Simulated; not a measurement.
# Co: which moments are parallel?

Co in the trigonal space group P3̄m1. Collinear spins, PBEsol. Arrows show the moments; their direction in space is only a way to draw them. Thin lines mark a cell that repeats in the calculation.

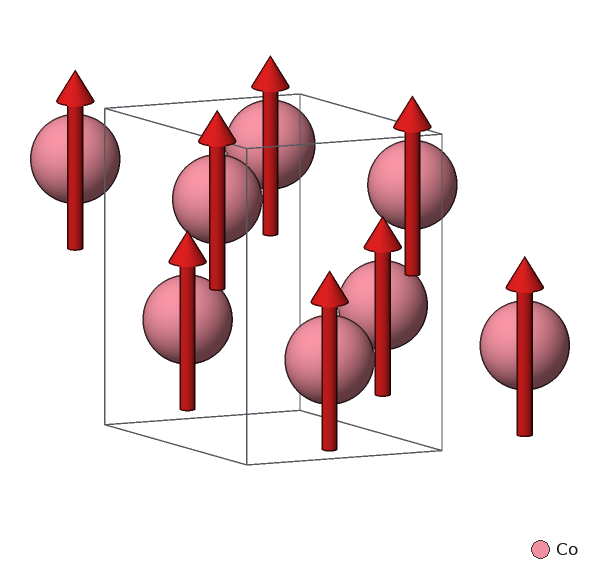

The Co atoms carry 1.67 μB each, as the program attributes them to the atoms. All Co moments point the same way: the order is ferromagnetic. One run doesn't tell whether another order has a lower energy.

The underlying crystal structure is not the ambient form of Co, or its cell was measured under non-ambient conditions.

Measured cost: 4.1 s on 4 threads of Arm Neoverse V2, shared host (SCF, PBEsol, spin-polarised, Co, 2 atoms, k-mesh 16×16×8, cutoff 420 eV).
